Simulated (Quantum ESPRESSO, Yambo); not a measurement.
Two runs on KF (Carobbiite).

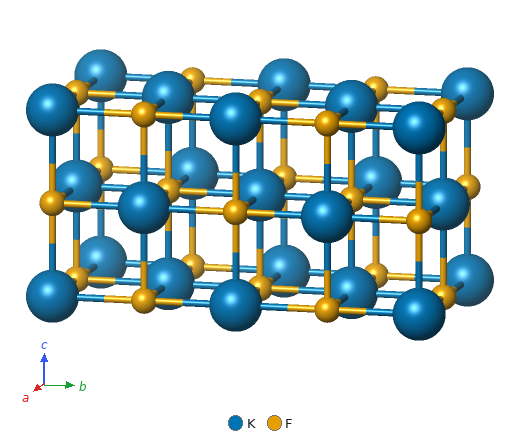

The structure (potassium blue, fluorine orange). 1×2×1 conventional cells are drawn. Some periodic images of atoms are drawn too.

```xyz
2
Lattice="0.0000 2.6719 2.6719 2.6719 0.0000 2.6719 2.6719 2.6719 0.0000" Properties=species:S:1:pos:R:3 pbc="T T T"
K     0.0000    0.0000    0.0000
F     2.6719    2.6719    2.6719
```

The cell and positions come from the Crystallography Open Database and are kept as given unless a step says otherwise.

The first (Yambo, G0W0 on PBE, norm-conserving files, 4×4×4 mesh, 64 bands, screening to 129.3 eV, Godby-Needs plasmon pole) moved the gap on the mesh from 6.20 eV to 9.51 eV.

**Question.** What gap does the second give (Yambo, evGW0 on PBE, norm-conserving files, 4×4×4 mesh, 64 bands, screening to 129.3 eV, Godby-Needs plasmon pole, carried to self-consistency)?

9.82 eV, that is +0.32 eV from the first. Updating the levels in G widens the gap a little.

The 4×4×4 mesh is coarse for this cell, which bears on the long-range parts of exchange and screening.

Measured cost of this study's runs, whether or not they are used above (PBE, KF, 2 atoms, cutoff 72 Ry), all on 4 MPI ranks of Arm Neoverse V2, shared host:

| program | run | k-mesh | bands | wall time |
| --- | --- | --- | --- | --- |
| Quantum ESPRESSO's pw.x | SCF | 6×6×6 | – | 3 s |
| Quantum ESPRESSO's pw.x | states at fixed density | 4×4×4 | 64 | 2.8 s |

Each time is that of one step. Some steps read the files of earlier runs, which need not all be listed here.

[Paths, hosts, dates, memory and timing lines, banners, echoed tables and standing remarks are left out of the program output.]

[Logs are printed without paths, hosts, clocks, repeated set-up lines and the standing remarks that a program may print on its own settings, such as how far it seeks lower states.]

[Runs of the session that timed out or met a known fault of the program may be left out.]

[Hosts, paths, dates, database ids (printed as entryN), source tags and the programs' standing remarks are cut or masked in the printed files.]

[This study's Quantum ESPRESSO runs used version 7.5.]
